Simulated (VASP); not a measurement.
# A VASP study of InP (PBE + D3(BJ)): structure first, properties next, part 2 of 2

What structure and properties does PBE + D3(BJ) give InP, and how near are they to the measured ones? The start is a cell from a database of measured crystal structures.

VASP 6.6.1, plane waves and PAW; the level of theory is named at each step.

So far, gap on the k-mesh (eV): step 2 (full relaxation (PBE + D3(BJ))) 0.626; step 4 (density, ELF and potential (PBE + D3(BJ))) 0.626; step 6 (density of states (PBE + D3(BJ))) 0.627; step 9 (optical spectrum (PBE + D3(BJ))) 0.627; step 10 (core levels (PBE + D3(BJ))) 0.626. The relaxed cell has a = 5.891 Å (conventional setting).

## Step 11: Band structure (PBE + D3(BJ) + SOC)

This step: PBE with D3(BJ), spin-orbit coupling; plane waves and PAW (In_d, P) (VASP 6.6.1).

Levels along the symmetry lines show where the bands peak and cross; KPOINTS_OPT computes them in the converged potential. Spin-orbit coupling needs spinors and the noncollinear program, where each band holds one electron.

INCAR

```
SYSTEM = InP
PREC = Accurate
ENCUT = 400
EDIFF = 1E-06
NELM = 100
ISMEAR = 0
SIGMA = 0.05
LREAL = .FALSE.
ALGO = Normal
GGA = PE
IVDW = 12
LNONCOLLINEAR = .TRUE.
MAGMOM = 0 0 0 0 0 0
NBANDS = 30
GGA_COMPAT = .FALSE.
LASPH = .TRUE.
LSORBIT = .TRUE.
LORBIT = 11
LWAVE = .FALSE.
LCHARG = .FALSE.
KPAR = 2
```

POSCAR

```
InP
1.0
    0.0000000000      2.9457387471      2.9457387471
    2.9457387471      0.0000000000      2.9457387471
    2.9457387471      2.9457387471      0.0000000000
In P
1 1
Direct
    0.0000000000      0.0000000000      0.0000000000
    0.2500000000      0.2500000000      0.2500000000
```

KPOINTS

```
Automatic mesh
0
Gamma
5 5 5
0 0 0
```

KPOINTS_OPT

```
Line mode
16
Line-mode
Reciprocal
  0.00000000   0.00000000   0.00000000 GAMMA
  0.50000000   0.00000000   0.50000000 X

  0.50000000   0.00000000   0.50000000 X
  0.50000000   0.25000000   0.75000000 W

  0.50000000   0.25000000   0.75000000 W
  0.37500000   0.37500000   0.75000000 K

  0.37500000   0.37500000   0.75000000 K
  0.00000000   0.00000000   0.00000000 GAMMA

  0.00000000   0.00000000   0.00000000 GAMMA
  0.50000000   0.50000000   0.50000000 L

  0.50000000   0.50000000   0.50000000 L
  0.62500000   0.25000000   0.62500000 U

  0.62500000   0.25000000   0.62500000 U
  0.50000000   0.25000000   0.75000000 W

  0.50000000   0.25000000   0.75000000 W
  0.50000000   0.50000000   0.50000000 L

  0.50000000   0.50000000   0.50000000 L
  0.37500000   0.37500000   0.75000000 K

  0.62500000   0.25000000   0.62500000 U
  0.50000000   0.00000000   0.50000000 X
```

PAW data sets: In_d and P (PBE family, release 64).

The run is started by

```console
> mpirun -np 2 vasp_ncl
```

It took 2.7 min on 2 MPI ranks of AMD EPYC 7R43, shared host; peak memory 0.44 GiB.

LASPH is switched on together with spin-orbit coupling, so the change from the scalar run holds both.

Numbers from this step:

| Item | Value |
| --- | --- |
| bands | 30 |
| irreducible k-points | 14 |
| free energy (TOTEN) | -9.014 eV |
| Fermi energy | 5.314 eV |
| pressure | -0.01229 GPa |
| least gap on mesh and path | 0.5925 eV |
| least direct gap on mesh and path | 0.5926 eV |

On-site spin-orbit energy by atom:

```csv
atom,on-site spin-orbit energy (eV)
In1,-0.0714
P2,-0.0011
```

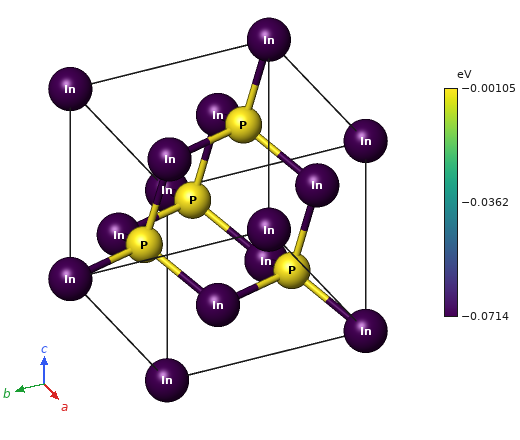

Atoms coloured by on-site spin-orbit energy. Bonds to atoms that aren't drawn are left out. Some periodic images of atoms are drawn too.

Electronic bands along the path, in eV, zero at the valence-band top; v1 is the highest filled band, c1 the lowest empty one:

```csv
point,v4,v3,v2,v1,c1,c2,c3,c4
Γ,0.00,0.00,0.00,0.00,0.59,0.59,3.75,3.75
X,-2.35,-2.35,-2.26,-2.26,1.75,1.75,2.23,2.23
W,-3.00,-2.92,-2.87,-2.82,4.25,4.25,4.27,4.30
K,-3.31,-3.22,-1.93,-1.92,2.33,2.33,4.31,4.33
Γ,0.00,0.00,0.00,0.00,0.59,0.59,3.75,3.75
L,-1.04,-1.04,-0.93,-0.93,1.42,1.42,4.68,4.68
U,-3.31,-3.22,-1.93,-1.92,2.33,2.33,4.31,4.33
W,-3.00,-2.92,-2.87,-2.82,4.25,4.25,4.27,4.30
L,-1.04,-1.04,-0.93,-0.93,1.42,1.42,4.68,4.68
K,-3.31,-3.22,-1.93,-1.92,2.33,2.33,4.31,4.33
jump to U,-3.31,-3.22,-1.93,-1.92,2.33,2.33,4.31,4.33
X,-2.35,-2.35,-2.26,-2.26,1.75,1.75,2.23,2.23
```

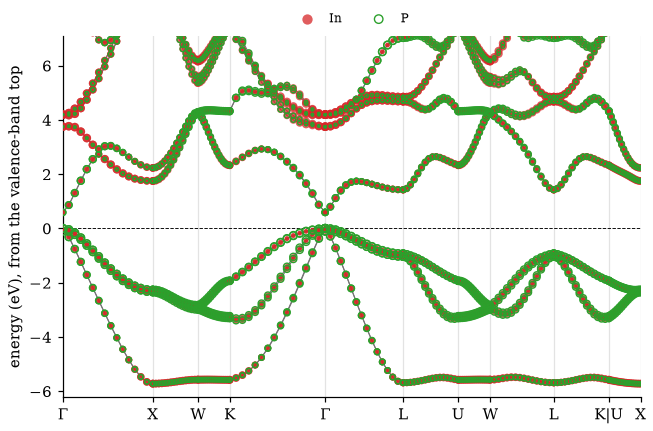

Electronic bands along the path; dots are coloured as in the legend, and their area grows with the weight.

The gap moves by -0.03 eV against PBE with D3(BJ), which ran on another mesh.

## Step 12: A semilocal run for the hybrid's start

This step: PBE; plane waves and PAW (In_d, P) (VASP 6.6.1).

A hybrid converges badly from random orbitals, so a cheap semilocal run writes a WAVECAR on the same mesh first.

INCAR

```
SYSTEM = InP
PREC = Accurate
ENCUT = 400
EDIFF = 1E-05
NELM = 100
ISMEAR = 0
SIGMA = 0.05
LREAL = .FALSE.
ALGO = Normal
GGA = PE
NBANDS = 15
LORBIT = 11
LWAVE = .TRUE.
LCHARG = .FALSE.
KPAR = 2
```

POSCAR is that of step 11.

KPOINTS

```
Automatic mesh
0
Gamma
4 4 4
0 0 0
```

The run is started by

```console
> mpirun -np 2 vasp_std
```

Run time: 4.6 s. Hardware: 2 MPI ranks; peak memory 0.23 GiB.

At this level the cell is under a pressure of 2.3 GPa, so at these settings it is away from equilibrium.

A gap read on the k-mesh alone can miss the band edges.

This step gave:

```
bands                          : 15
irreducible k-points           : 8
free energy (TOTEN)            : -8.286 eV
Fermi energy                   : 5.288 eV
pressure                       : 2.329 GPa
gap on the k-mesh              : 0.6126 eV
least direct gap on the k-mesh : 0.6126 eV
```

## Step 13: Band structure (HSE06)

This step: HSE06; plane waves and PAW (In_d, P) (VASP 6.6.1).

HSE06 mixes in a quarter of exact exchange at short range, at far higher cost; in semiconductors this cures much of the gap error, while metals seldom gain.

INCAR

```
SYSTEM = InP
PREC = Accurate
ENCUT = 400
EDIFF = 1E-06
NELM = 100
ISMEAR = 0
SIGMA = 0.05
LREAL = .FALSE.
ALGO = Normal
LHFCALC = .TRUE.
AEXX = 0.25
GGA = PE
HFSCREEN = 0.2
LASPH = .TRUE.
NBANDS = 15
PRECFOCK = Fast
LORBIT = 11
LWAVE = .FALSE.
LCHARG = .FALSE.
KPAR = 2
```

POSCAR is that of step 12.

KPOINTS is that of step 12.

Edit KPOINTS_OPT of step 11 so:

```diff
@@ -1,3 +1,3 @@
 Line mode
-16
+6
 Line-mode
```

The run starts from files that an earlier step left in the folder.

The run is started by

```console
> mpirun -np 2 vasp_std
```

Elapsed: 8.2 min, on 2 MPI ranks; peak memory 0.44 GiB.

The k-mesh is coarse for exact exchange; levels may shift by about 0.1 eV on a finer one. The PAW data sets were made with PBE, which is usual practice but a small mismatch for other functionals.

Numbers from this step:

* SCF cycles: 9
* free energy (TOTEN): -9.930 eV
* Fermi energy: 4.855 eV
* least gap on mesh and path: 1.457 eV
* least direct gap on mesh and path: 1.457 eV

Electronic bands along the path, in eV, zero at the valence-band top; v1 is the highest filled band, c1 the lowest empty one:

```csv
point,v3,v2,v1,c1,c2,c3,c4
Γ,0.00,0.00,0.00,1.46,4.93,4.93,4.93
X,-6.17,-2.48,-2.48,2.41,3.02,10.36,10.82
W,-5.99,-3.15,-3.07,5.06,5.36,6.48,7.06
K,-6.01,-3.51,-2.07,3.08,5.28,8.53,8.58
Γ,0.00,0.00,0.00,1.46,4.93,4.93,4.93
L,-6.16,-1.04,-1.04,2.25,5.67,5.67,8.03
U,-6.01,-3.51,-2.07,3.08,5.28,8.53,8.58
W,-5.99,-3.15,-3.07,5.06,5.36,6.48,7.06
L,-6.16,-1.04,-1.04,2.25,5.67,5.67,8.03
K,-6.01,-3.51,-2.07,3.08,5.28,8.53,8.58
jump to U,-6.01,-3.51,-2.07,3.08,5.28,8.53,8.58
X,-6.17,-2.48,-2.48,2.41,3.02,10.36,10.82
```

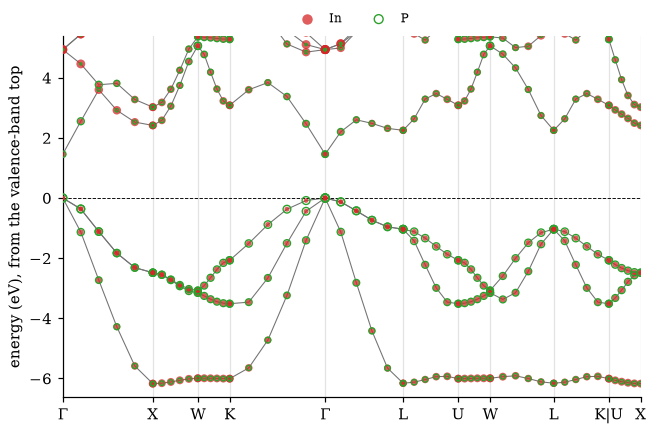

Electronic bands along the path; dots are coloured as in the legend, and their area grows with the weight.

The gap moves by +0.83 eV against PBE with D3(BJ), which ran on another mesh.

## Step 14: Band structure (TB-mBJ)

This step: TB-mBJ; plane waves and PAW (In_d, P) (VASP 6.6.1).

The mesh alone shows little of the dispersion and can miss band extrema, so KPOINTS_OPT adds a path through the symmetry points after the self-consistent cycle. TB-mBJ is a local potential fitted to gaps: it costs far less than a hybrid but gives no energy.

INCAR

```
SYSTEM = InP
PREC = Accurate
ENCUT = 400
EDIFF = 1E-06
NELM = 150
ISMEAR = 0
SIGMA = 0.05
LREAL = .FALSE.
ALGO = Normal
METAGGA = MBJ
LASPH = .TRUE.
NBANDS = 21
LORBIT = 11
LWAVE = .FALSE.
LCHARG = .FALSE.
KPAR = 2
```

POSCAR is that of step 13.

KPOINTS

```
Automatic mesh
0
Gamma
7 7 7
0 0 0
```

Edit KPOINTS_OPT of step 13 so:

```diff
@@ -1,3 +1,3 @@
 Line mode
-6
+16
 Line-mode
```

The run is started by

```console
> mpirun -np 2 vasp_std
```

Wall time 96 s (2 MPI ranks); peak memory 0.27 GiB; 3.2 min of CPU time.

This functional is a potential without an energy, so its energies, forces and stress mean nothing and are not read.

Numbers from this step:

- SCF cycles: 58
- bands: 21
- irreducible k-points: 20
- Fermi energy: 5.130 eV
- least gap on mesh and path: 1.582 eV
- least direct gap on mesh and path: 1.582 eV

The electronic bands at the labelled points (eV, zero at the valence-band top; v1 is the highest filled band, c1 the lowest empty one):

```csv
point,v4,v3,v2,v1,c1,c2,c3,c4
Γ,-11.20,0.00,0.00,0.00,1.58,4.74,4.74,4.74
X,-8.99,-5.30,-2.11,-2.11,2.52,2.97,9.84,10.36
W,-8.93,-5.15,-2.67,-2.59,4.85,4.95,6.24,6.85
K,-9.01,-5.16,-2.97,-1.76,3.08,4.97,8.07,8.13
Γ,-11.20,0.00,0.00,0.00,1.58,4.74,4.74,4.74
L,-9.60,-5.27,-0.88,-0.88,2.27,5.41,5.41,7.90
U,-9.01,-5.16,-2.97,-1.76,3.08,4.97,8.07,8.13
W,-8.93,-5.15,-2.67,-2.59,4.85,4.95,6.24,6.85
L,-9.60,-5.27,-0.88,-0.88,2.27,5.41,5.41,7.90
K,-9.01,-5.16,-2.97,-1.76,3.08,4.97,8.07,8.13
jump to U,-9.01,-5.16,-2.97,-1.76,3.08,4.97,8.07,8.13
X,-8.99,-5.30,-2.11,-2.11,2.52,2.97,9.84,10.36
```

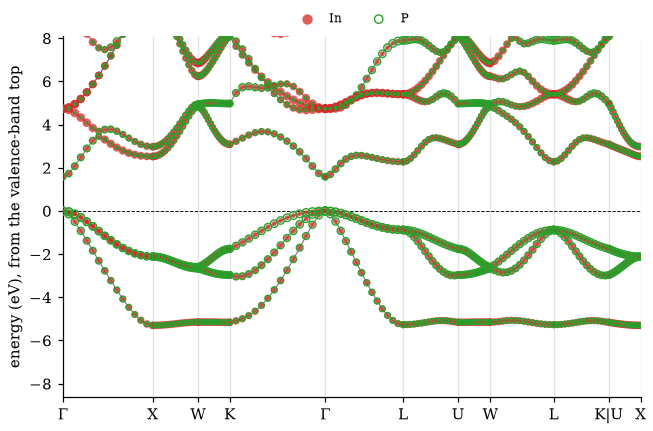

Electronic bands along the path; dots are coloured as in the legend, and their area grows with the weight.

The gap moves by +0.96 eV against PBE with D3(BJ).

## Step 15: Outcome

```json
{
  "relaxed volume": "25.56 Å³/atom",
  "relaxed conventional cell a, b, c": "5.891, 5.891, 5.891 Å",
  "space group after relaxing, within 0.02 Å": "F-43m (No. 216)",
  "band gap": "0.625 eV, direct",
  "gap among the points of the DOS mesh alone, an upper bound": "0.627 eV",
  "highest zone-centre mode": "296 cm⁻¹",
  "bulk modulus (Hill)": "65.3 GPa",
  "shear modulus (Hill)": "31.3 GPa",
  "Debye temperature from the elastic constants": "290 K",
  "strongest peak of ε2, mean over directions": "4.19 eV",
  "shallowest level of the frozen cores": "In1 4p, 73.5 eV deep",
  "band gap (PBE + D3(BJ) + SOC)": "0.592 eV, direct",
  "band gap (HSE06)": "1.46 eV, direct",
  "band gap (TB-mBJ)": "1.58 eV, direct"
}
```

In words: With PBE + D3(BJ), InP relaxes to 25.56 Å³/atom in space group F-43m (held by the symmetry of the run) and has a direct gap of 0.625 eV (1.46 eV with HSE06). Against the listed cell the volume lies +1.2 %. Zone-centre phonons (PBE + D3(BJ)): The highest mode in this list at Γ, 296.1 cm⁻¹, is mostly motion of P (79 % of the kinetic energy). Band structure (PBE + D3(BJ) + SOC): On this path the gap is direct, 0.59 eV, with the valence top at Γ and the conduction bottom at Γ. Band structure (HSE06): On this path the gap is direct, 1.46 eV, with the valence top at Γ and the conduction bottom at Γ. Band structure (TB-mBJ): The path shows a direct gap of 1.58 eV (valence top at Γ, conduction bottom at Γ). The other levels ran on the cell relaxed with PBE + D3(BJ), and without spin-orbit coupling unless named. LASPH was switched on together with spin-orbit coupling, so shifts put down to the coupling hold both changes. Semilocal functionals usually underestimate gaps. Modes at Γ alone can't show that the crystal is stable at other wave vectors, and the LO-TO splitting is not included. No search among competing phases was made, and a listed structure need not be the one stable at ambient conditions. All values are for a static lattice at zero temperature.

Computed beside measured:

| quantity | measured | PBE with D3(BJ) |
| --- | --- | --- |
| Raman mode, TO, bulk (cm⁻¹) | 306 | 296 (-3.2 %) |

Measured values from pmc:7414113 (2020).

Verdict: The Raman mode is off by -3.2 %: fair agreement. The grades are ours: good and fair within 3 and 7 % for the Raman mode. For Raman mode the calculation has a static lattice, without zero-point motion or thermal expansion.

[Lines on the potential files, build, host, timing and source positions are cut from VASP's logs without a mark.]

[Logs are printed without paths, hosts, clocks, repeated set-up lines and the standing remarks that a program may print on its own settings, such as how far it seeks lower states.]

[Hosts, paths, dates, database ids (printed as entryN), source tags and the programs' standing remarks are cut or masked in the printed files.]

[A measured line is paired with the nearest computed mode of its activity, which favours agreement.]

[In band tables of VASP the shares of atoms and orbitals are scaled to a sum of 1 inside the atoms' spheres.]
